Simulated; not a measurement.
# Geometry relaxation, with input and output: TaSiS$_{4}$ (part 1 of 3)

TaSiS$_{4}$ (6 atoms in the cell), computed with DFT PBE+D3(BJ), scalar-relativistic, plane waves, PAW, no spin polarisation.

The structure was made by a generator, so it may or may not be a known phase. Figures and captions count atoms from 1; the log counts them from 0 in places.

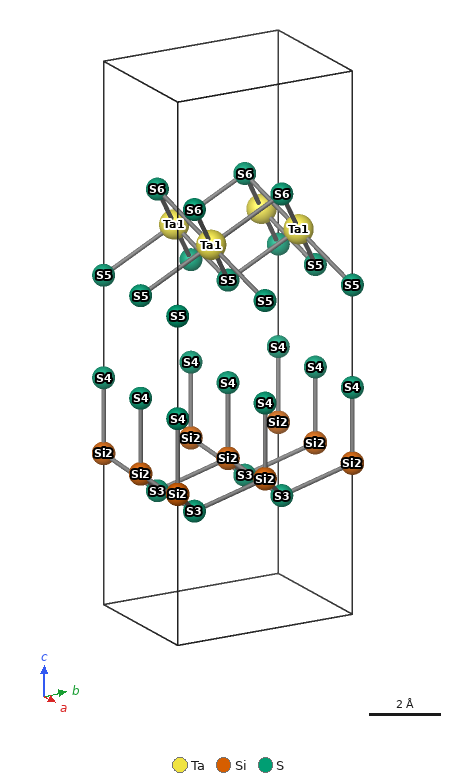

The starting structure (ball-and-stick view of the 2 × 2 repeat of the cell, with the vacuum cut short, seen slightly off an axis; atoms are numbered from 1 in the order of the input). An atom can appear more than once, as a periodic image.

### The input
```yaml
crystal:
  lattice:
    - [3.64834241, 0.0, 0.0]
    - [-1.82417164, 3.15955725, 0.0]
    - [0.0, 0.0, 23.0]
  atoms:
    - { symbol: Ta, position: [0.33333333, 0.66666667, 0.63038229] }
    - { symbol: Si, position: [0.0, 0.0, 0.34645222] }
    - { symbol: S, position: [0.66666667, 0.33333333, 0.31004633] }
    - { symbol: S, position: [0.0, 0.0, 0.44168047] }
    - { symbol: S, position: [0.0, 0.0, 0.57081091] }
    - { symbol: S, position: [0.66666667, 0.33333333, 0.68995367] }
  periodic: [true, true, false]
basis:
  ecutwfc: 420
kpoints:
  mp_grid: { grid: [6, 6, 1] }
hamiltonian:
  xc: pbe
  dispersion: d3bj
scf:
  occupations: { method: gaussian, width: 0.1 }
  lower_state_search: "off"
output:
  forces: true
  stress: true
  eigenvalues: true
relax:
  adjacent_minimum: "off"
  f_tol: 0.04
  max_steps: 70
  cell: { stress_2d_tol: 0.16 }
```

Machine: 1 thread of Arm Neoverse N1, 54 GiB of memory available, shared host.

Run as:
```bash
dft run input.yaml --threads 1 --pin off --max-ram 2560MiB --backend cpu --events-out ev --progress --plain --runs-dir out
```

### What the program printed
```
Warning: crystal.periodic: the lattice vector that does not repeat stood 0.000° off the slab's normal, 23.000 Å along it as the deck builds it. The run solves the slab on a vector along the normal, 41.276 Å long, with every atom where it was (on the deck's vector they left 14.26 Å outside them, and the widest stretch free of ions among them is 2.97 Å). A fractional position that the run reports is one of the run's cell, which starts as this one, and not of the deck's: it goes into a deck with that cell's vectors. The slab on that cell runs as it stands in a deck that lists each atom with its symbol and moment, types crystal.periodic and leaves out crystal.checkpoint, crystal.saddle_side, crystal.structure_sha256, crystal.space_group, crystal.setting, crystal.reduce_to_primitive, crystal.supercell, crystal.defects and each atom's wyckoff. Where those keys changed the vectors of the plane, lay the indices of each lattice_plane and lattice_line anew on these rows. Along the normal they count this vector already. An outside_sphere can name other atoms there (type this run's as sites). In the order of the run's atom list the slab is: crystal.lattice: [[3.64834241, 0.0, 0.0], [-1.82417164, 3.15955725, 0.0], [0.0, -0.0, 41.27573764]]; position: [0.33333333000000004, 0.6666666700000001, 0.35126671257715647]; position: [0.0, 0.0, 0.19305290506251022]; position: [0.6666666700000001, 0.33333333, 0.17276652090862546]; position: [0.0, 0.0, 0.24611675988935758]; position: [0.0, 0.0, 0.3180718669283604]; position: [0.6666666700000001, 0.33333333, 0.3844615582259525];
Warning: the atoms were moved onto the symmetric positions of the space group found under crystal.symmetry.tolerance 1.0e-5 (fractional; no operation is sought that the atoms, as they stand in a round, miss by more than twice it, and no atom is moved by as much as it), and the run uses the moved positions. Before a round's move an operation carried an atom to 4.26e-8 Å from where it should land, the largest such distance. Atom 0 (counting from 0) moved farthest, by 2.11e-8 Å; the longest move in fractions of the cell, of whichever atom, is 4.7e-4 of the tolerance, in 1 round. To run the atoms as typed, lower crystal.symmetry.tolerance until the operations that they miss are no longer found, or set crystal.symmetry.detect: false (a key that needs symmetry detection or time reversal refuses this as the deck is read). The cell that the run holds for the slab and the positions used, fractions of it, in the order of the run's atom list, to be typed as slab_cell_height_set says: crystal.lattice: [[3.6483424338075428, 2.511473670828965e-7, 0.0], [-1.8241714344037714, 3.159557103808395, 0.0], [0.0, 0.0, 41.27573764]]; position: [0.3333333333333333, 0.6666666666666666, 0.35126671257715647]; position: [-3.161051675377549e-17, -8.326672684688674e-17, 0.19305290506251022]; position: [0.6666666666666666, 0.33333333333333326, 0.17276652090862546]; position: [-3.161051675377549e-17, -8.326672684688674e-17, 0.24611675988935758]; position: [-3.161051675377549e-17, -8.326672684688674e-17, 0.3180718669283604]; position: [0.6666666666666666, 0.33333333333333326, 0.3844615582259525]; The lattice was moved too: crystal.lattice misses the space group found at crystal.symmetry.tolerance 1.0e-5 in a digit that the deck types, which is why this is a warning: making the lattice exact moves one of its numbers by a whole unit of that number's last typed decimal, or more. The operation that it misses by the most changes a squared length by the fraction 2.75e-7. The run uses the lattice that is a stretch of the typed one, with no rotation, onto the one that keeps every operation to a double's rounding (on a very oblique basis the stretch itself rounds by more); the deck's lattice vector that moved farthest moved by 2.52e-7 Å. To run the lattice as typed, set crystal.symmetry.tolerance under 1.15e-7, the least fraction by which an operation that the lattice misses changes a squared length (the same key also sets how far an atom may lie from its image, so lowering it can lose operations that the atoms keep only within it), or set crystal.symmetry.detect: false, as for the atoms. crystal.lattice made exact, in Å and degrees: [[3.6483424338075428, 2.511473670828965e-7, 0.0], [-1.8241714344037714, 3.159557103808395, 0.0], [0.0, 0.0, 41.27573764]]. It is of the cell that the run set for the slab: pasted over the deck's crystal.lattice together with the atoms' positions on it (this notice's atoms.positions_frac where the atoms moved, else slab_cell_height_set's deck.positions_frac) it runs the same cell (given as lengths and angles, that cell in the form's own orientation, a rigid turn of the misfit's size from the one run here, for which a checkpoint.post_process_only pass over this run's state can be refused: where this run relaxes nothing, give such a pass this deck's own crystal.lattice, as typed; behind a relaxation, as crystal.lattice, the state's own cell, identity.cell in its checkpoint.json), and a matrix so pasted ends this notice, except on a very skew basis of the lattice, where the rounding of the pasted numbers themselves can read as a misfit: the cell is then moved again, and that move is told again. The lattice as run is in this notice's lattice.as_run_ang field (Run.prep()["deck_notices"] in Python, the deck_notice line of an events file, deck_notices of dft run --dry-run=json, or deck_notices in record.json in the deck's checkpoint.write directory).
crystal.periodic: the lattice vector that does not repeat stood 0.000° off the slab's normal, 23.000 Å along it as the deck builds it. The run solves the slab on a vector along the normal, 41.276 Å long, with every atom where it was (on the deck's vector they left 14.26 Å outside them, and the widest stretch free of ions among them is 2.97 Å). A fractional position that the run reports is one of the run's cell, which starts as this one, and not of the deck's: it goes into a deck with that cell's vectors. The slab on that cell runs as it stands in a deck that lists each atom with its symbol and moment, types crystal.periodic and leaves out crystal.checkpoint, crystal.saddle_side, crystal.structure_sha256, crystal.space_group, crystal.setting, crystal.reduce_to_primitive, crystal.supercell, crystal.defects and each atom's wyckoff. Where those keys changed the vectors of the plane, lay the indices of each lattice_plane and lattice_line anew on these rows. Along the normal they count this vector already. An outside_sphere can name other atoms there (type this run's as sites). In the order of the run's atom list the slab is: crystal.lattice: [[3.64834241, 0.0, 0.0], [-1.82417164, 3.15955725, 0.0], [0.0, -0.0, 41.27573764]]; position: [0.33333333000000004, 0.6666666700000001, 0.35126671257715647]; position: [0.0, 0.0, 0.19305290506251022]; position: [0.6666666700000001, 0.33333333, 0.17276652090862546]; position: [0.0, 0.0, 0.24611675988935758]; position: [0.0, 0.0, 0.3180718669283604]; position: [0.6666666700000001, 0.33333333, 0.3844615582259525];
Engine: dft, aarch64-unknown-linux-gnu
Pseudopotentials: kind: paw
Pseudopotential: Ta, paw, valence charge 13, recommended cutoff 420 eV (normal), Ta.paw
Pseudopotential: Si, paw, valence charge 4, recommended cutoff 420 eV (normal), Si.paw
Pseudopotential: S, paw, valence charge 6, recommended cutoff 420 eV (normal), S.paw
Functional definition: PBE
  parameter kappa = 0.804
  parameter beta = 0.06672455060314922
  exchange = pbe_x(kappa = kappa, mu = beta*pi^2/3)
  correlation = pbe_c(beta = beta)
Crystal: 6 atoms, lattice volume = 475.791 Å³
Basis set: ecut = 420 eV, 9161 PW (Γ), exchange–correlation on 50×50×576 points (8 copies of the dense FFT grid, shifted against one another)
Bands: 27, of which v1, the nominal top of the filled ones, is band 21 counted from 1 (20 counted from 0)
Symmetry: 6 space group operations
Space group: P3m1 (ITA 156), of the structure as read, at distance tolerance 7.8e-5 Å
k-points: 7 of 36 (time reversal used)
Non-local potential: Ta, projectors of the file, l = 0: 3, l = 1: 2, l = 2: 2, l = 3: 1
Non-local potential: Si, projectors of the file, l = 0: 2, l = 1: 2, l = 2: 2
Non-local potential: S, projectors of the file, l = 0: 2, l = 1: 2, l = 2: 2
PAW form: soft (Blöchl's): semilocal exchange-correlation on the pseudo side does not see the compensation charge
PAW one-centre angular grid: Ta, 590 points (default); XC on 64 Gauss nodes
PAW one-centre angular grid: Si, 110 points (default); XC on 64 Gauss nodes
PAW one-centre angular grid: S, 110 points (default); XC on 64 Gauss nodes
Initial density: superposition of atomic densities (neutral atoms: chi_scale 0, normalization atom), corrected by the library's trained network
Initial wavefunctions: pseudopotential atomic-orbital guess
Functional: x = pbe(κ = 0.804, μ = 0.2195149727645171), c = pbe(β = 0.06672455060314922)
SCF iter   1: F=—  HF=-14180.365640 eV  |F-HF|=—  |Δ(HF+E_count)|=         —  Δρ=5.99e-3  dr2=4.34e0  ethr=1.77e-3  ⟨swp⟩=12.7  Hψ=1513  notcnv=0
preconditioner: auto → LDOS  [metal: Δε(μ)=0.121 eV  Ē_g=8.146 eV  σ=0.100 eV  W_gap=0.50  n_scr=22 (ndim 8)  ℏωp=9.8 eV  f_vac=0.696  D(μ)=9.28/eV (n_scr^D=24)  β→1.0]
SCF iter   2: F=—  HF=-14180.323248 eV  |F-HF|=—  |Δ(HF+E_count)|=   4.24e-2  Δρ=1.65e-3  dr2=2.14e-1  ethr=1.77e-3  ⟨swp⟩=1.3  Hψ=247  notcnv=0
SCF iter   3: F=—  HF=-14180.321160 eV  |F-HF|=—  |Δ(HF+E_count)|=   2.09e-3  Δρ=6.75e-4  dr2=3.34e-2  ethr=5.21e-4  ⟨swp⟩=1.4  Hψ=196  notcnv=0  defer=3
SCF iter   4: F=—  HF=-14180.320420 eV  |F-HF|=—  |Δ(HF+E_count)|=   7.40e-4  Δρ=3.13e-4  dr2=1.22e-2  ethr=8.15e-5  ⟨swp⟩=1.6  Hψ=217  notcnv=0  defer=3
SCF iter   5: F=—  HF=-14180.320241 eV  |F-HF|=—  |Δ(HF+E_count)|=   1.79e-4  Δρ=1.39e-4  dr2=3.45e-3  ethr=2.98e-5  ⟨swp⟩=1.4  Hψ=205  notcnv=0  defer=3
SCF iter   6: F=—  HF=-14180.320211 eV  |F-HF|=—  |Δ(HF+E_count)|=   3.02e-5  Δρ=8.77e-5  dr2=1.36e-3  ethr=8.41e-6  ⟨swp⟩=1.6  Hψ=200  notcnv=0  defer=3
SCF iter   7: F=—  HF=-14180.320181 eV  |F-HF|=—  |Δ(HF+E_count)|=   3.01e-5  Δρ=3.80e-5  dr2=1.05e-4  ethr=3.32e-6  ⟨swp⟩=1.6  Hψ=204  notcnv=0  defer=3
SCF iter   8: F=—  HF=-14180.320188 eV  |F-HF|=—  |Δ(HF+E_count)|=   6.75e-6  Δρ=1.71e-5  dr2=3.23e-5  ethr=2.56e-7  ⟨swp⟩=2.0  Hψ=270  notcnv=0  defer=3
SCF iter   9: F=—  HF=-14180.320287 eV  |F-HF|=—  |Δ(HF+E_count)|=   9.96e-5  Δρ=8.44e-6  dr2=4.67e-6  ethr=7.88e-8  ⟨swp⟩=1.7  Hψ=210  notcnv=0  defer=3
SCF iter  10: F=—  HF=-14180.320287 eV  |F-HF|=—  |Δ(HF+E_count)|=   4.11e-9  Δρ=4.36e-6  dr2=5.63e-7  ethr=1.14e-8  ⟨swp⟩=2.3  Hψ=266  notcnv=0  defer=3
SCF iter  11: F=-14180.320287 eV  HF=-14180.320287 eV  |F-HF|=1.46e-8  |Δ(HF+E_count)|=   1.72e-8  Δρ=1.55e-6  dr2=3.13e-8  ethr=2.44e-10  ⟨swp⟩=16.9  Hψ=1227  notcnv=0
SCF 1 converged in 11 iterations: F = -14180.320287 eV  dr2 = 3.13e-8
  greatest PAW one-centre occupation: 0.999 electrons in one spin orbital (limit 2), on the Ta atom at site 0 (counted from 0), in its partial waves of l = 0
relax step   1: F+E_penalty+E_count = -14180.32028746 eV  Δ(F+E_penalty+E_count) = +0.000e0 eV  max|allowed force component| = 3.499e0 eV/Å  Δτ_max = 0.0000 Å  P = -8.192 N/m  Ω = 475.791 Å³  fix = [c, alpha, beta]  reactions: c -0.000 N/m  (11 SCF iters, dr2 threshold 1.00e-7 eV, accepted)
Crystal: 6 atoms, lattice volume = 433.830 Å³
Basis set: ecut = 420 eV, 8435 PW (Γ), exchange–correlation on 50×50×576 points (8 copies of the dense FFT grid, shifted against one another)
Initial density: handed on by an earlier stage of this run
Initial wavefunctions: those handed on with the density
SCF iter   1: F=—  HF=-14181.313642 eV  |F-HF|=—  |Δ(HF+E_count)|=         —  Δρ=7.13e-3  dr2=4.62e0  ethr=3.10e-3  ⟨swp⟩=13.7  Hψ=1321  notcnv=0
preconditioner: auto → LDOS  [insulator: Δε(μ)=0.232 eV  Ē_g=8.458 eV  σ=0.100 eV  W_gap=0.51  n_scr=24 (ndim 8)  ℏωp=10.2 eV  f_vac=0.686  D(μ)=6.42/eV (n_scr^D=20)  ε∞_Penn≈2.5  β→1.0]
SCF iter   2: F=—  HF=-14181.246948 eV  |F-HF|=—  |Δ(HF+E_count)|=   6.67e-2  Δρ=4.64e-3  dr2=6.48e-1  ethr=3.10e-3  ⟨swp⟩=2.9  Hψ=344  notcnv=0  defer=7
SCF iter   3: F=—  HF=-14181.213116 eV  |F-HF|=—  |Δ(HF+E_count)|=   3.38e-2  Δρ=1.13e-3  dr2=2.97e-2  ethr=1.58e-3  ⟨swp⟩=2.9  Hψ=274  notcnv=0  defer=9
SCF iter   4: F=—  HF=-14181.212476 eV  |F-HF|=—  |Δ(HF+E_count)|=   6.40e-4  Δρ=4.70e-4  dr2=3.40e-3  ethr=7.23e-5  ⟨swp⟩=3.9  Hψ=402  notcnv=0  defer=9
SCF iter   5: F=—  HF=-14181.212657 eV  |F-HF|=—  |Δ(HF+E_count)|=   1.81e-4  Δρ=2.05e-4  dr2=3.29e-4  ethr=8.30e-6  ⟨swp⟩=3.3  Hψ=344  notcnv=0  defer=8
SCF iter   6: F=—  HF=-14181.212748 eV  |F-HF|=—  |Δ(HF+E_count)|=   9.15e-5  Δρ=6.44e-5  dr2=4.01e-5  ethr=8.02e-7  ⟨swp⟩=2.9  Hψ=375  notcnv=0  defer=8
SCF iter   7: F=—  HF=-14181.212748 eV  |F-HF|=—  |Δ(HF+E_count)|=   1.67e-7  Δρ=2.06e-5  dr2=3.65e-6  ethr=9.79e-8  ⟨swp⟩=3.4  Hψ=385  notcnv=0  defer=8
SCF iter   8: F=—  HF=-14181.212750 eV  |F-HF|=—  |Δ(HF+E_count)|=   1.86e-6  Δρ=6.11e-6  dr2=9.17e-7  ethr=1.46e-9  ⟨swp⟩=21.3  Hψ=1392  notcnv=0
SCF iter   9: F=-14181.212751 eV  HF=-14181.212751 eV  |F-HF|=3.69e-8  |Δ(HF+E_count)|=   2.97e-7  Δρ=1.66e-6  dr2=2.09e-8  ethr=1.46e-9  ⟨swp⟩=6.3  Hψ=752  notcnv=0
SCF 2 converged in 9 iterations: F = -14181.212751 eV  dr2 = 2.09e-8
relax step   2: F+E_penalty+E_count = -14181.21275067 eV  Δ(F+E_penalty+E_count) = -8.925e-1 eV  max|allowed force component| = 2.218e0 eV/Å  Δτ_max = 0.1969 Å  P = -4.147 N/m  Ω = 433.830 Å³  energy of the carried Pulay correction = +1.161e-3 eV  fix = [c, alpha, beta]  reactions: c -0.000 N/m  (9 SCF iters, dr2 threshold 6.00e-7 eV, accepted)
Crystal: 6 atoms, lattice volume = 414.887 Å³
Basis set: ecut = 420 eV, 8153 PW (Γ), exchange–correlation on 50×50×576 points (8 copies of the dense FFT grid, shifted against one another)
iter 1 solved again at ethr=2.13e-3 eV; its pass at ethr=3.10e-3 eV (dr2=8.74e-1 eV) is discarded
SCF iter   1: F=—  HF=-14181.028935 eV  |F-HF|=—  |Δ(HF+E_count)|=         —  Δρ=1.10e-2  dr2=9.01e-1  ethr=2.13e-3  ⟨swp⟩=1.7  Hψ=1533  notcnv=0
preconditioner: auto → LDOS  [insulator: Δε(μ)=0.284 eV  Ē_g=8.916 eV  σ=0.100 eV  W_gap=0.91  n_scr=24 (ndim 8)  ℏωp=10.5 eV  f_vac=0.685  D(μ)=1.51/eV (n_scr^D=10)  ε∞_Penn≈2.4  β→1.0]
SCF iter   2: F=—  HF=-14181.515171 eV  |F-HF|=—  |Δ(HF+E_count)|=   4.86e-1  Δρ=1.43e-2  dr2=4.78e0  ethr=2.13e-3  ⟨swp⟩=6.3  Hψ=731  notcnv=0  defer=9  recentre
SCF iter   3: F=—  HF=-14180.770893 eV  |F-HF|=—  |Δ(HF+E_count)|=   7.44e-1  Δρ=2.97e-3  dr2=1.01e-1  ethr=2.13e-3  ⟨swp⟩=5.4  Hψ=531  notcnv=0  defer=12
SCF iter   4: F=—  HF=-14180.752248 eV  |F-HF|=—  |Δ(HF+E_count)|=   1.86e-2  Δρ=1.19e-3  dr2=5.06e-2  ethr=2.46e-4  ⟨swp⟩=3.1  Hψ=431  notcnv=0  defer=11
SCF iter   5: F=—  HF=-14180.747601 eV  |F-HF|=—  |Δ(HF+E_count)|=   4.65e-3  Δρ=3.52e-4  dr2=3.10e-3  ethr=1.23e-4  ⟨swp⟩=2.4  Hψ=266  notcnv=0  defer=11
SCF iter   6: F=—  HF=-14180.747414 eV  |F-HF|=—  |Δ(HF+E_count)|=   1.87e-4  Δρ=1.97e-4  dr2=4.77e-4  ethr=7.57e-6  ⟨swp⟩=2.9  Hψ=318  notcnv=0  defer=11
SCF iter   7: F=—  HF=-14180.747593 eV  |F-HF|=—  |Δ(HF+E_count)|=   1.79e-4  Δρ=6.35e-5  dr2=2.29e-5  ethr=1.16e-6  ⟨swp⟩=2.6  Hψ=302  notcnv=0  defer=11
SCF iter   8: F=—  HF=-14180.747602 eV  |F-HF|=—  |Δ(HF+E_count)|=   9.30e-6  Δρ=1.99e-5  dr2=1.09e-5  ethr=5.58e-8  ⟨swp⟩=3.1  Hψ=408  notcnv=0  defer=11
SCF iter   9: F=—  HF=-14180.747604 eV  |F-HF|=—  |Δ(HF+E_count)|=   1.38e-6  Δρ=1.01e-5  dr2=3.77e-6  ethr=2.66e-8  ⟨swp⟩=1.3  Hψ=194  notcnv=0  defer=11
SCF iter  10: F=—  HF=-14180.747604 eV  |F-HF|=—  |Δ(HF+E_count)|=   2.71e-7  Δρ=6.29e-6  dr2=1.60e-6  ethr=9.21e-9  ⟨swp⟩=1.7  Hψ=198  notcnv=0  defer=11
SCF iter  11: F=-14180.747604 eV  HF=-14180.747604 eV  |F-HF|=1.06e-7  |Δ(HF+E_count)|=   1.10e-7  Δρ=2.18e-6  dr2=1.54e-7  ethr=1.46e-9  ⟨swp⟩=28.6  Hψ=1470  notcnv=0
SCF 3 converged in 11 iterations: F = -14180.747604 eV  dr2 = 1.54e-7
relax step   3: F+E_penalty+E_count = -14180.74760393 eV  Δ(F+E_penalty+E_count) = +4.651e-1 eV  max|allowed force component| = 8.692e0 eV/Å  Δτ_max = 0.1946 Å  P = +1.295 N/m  Ω = 414.887 Å³  energy of the carried Pulay correction = +1.721e-3 eV  fix = [c, alpha, beta]  (11 SCF iters, dr2 threshold 6.00e-7 eV, rejected (line search))
Crystal: 6 atoms, lattice volume = 419.679 Å³
Basis set: ecut = 420 eV, 8177 PW (Γ), exchange–correlation on 50×50×576 points (8 copies of the dense FFT grid, shifted against one another)
iter 1 solved again at ethr=1.36e-3 eV; its pass at ethr=3.10e-3 eV (dr2=5.56e-1 eV) is discarded
```

Cost: the PBE+D3(BJ) cell relaxation behind this (6 atoms in its input) took 2.8 min of wall time on one thread of Arm Neoverse N1. The machine was shared, so the time is rough. The program was a development build.
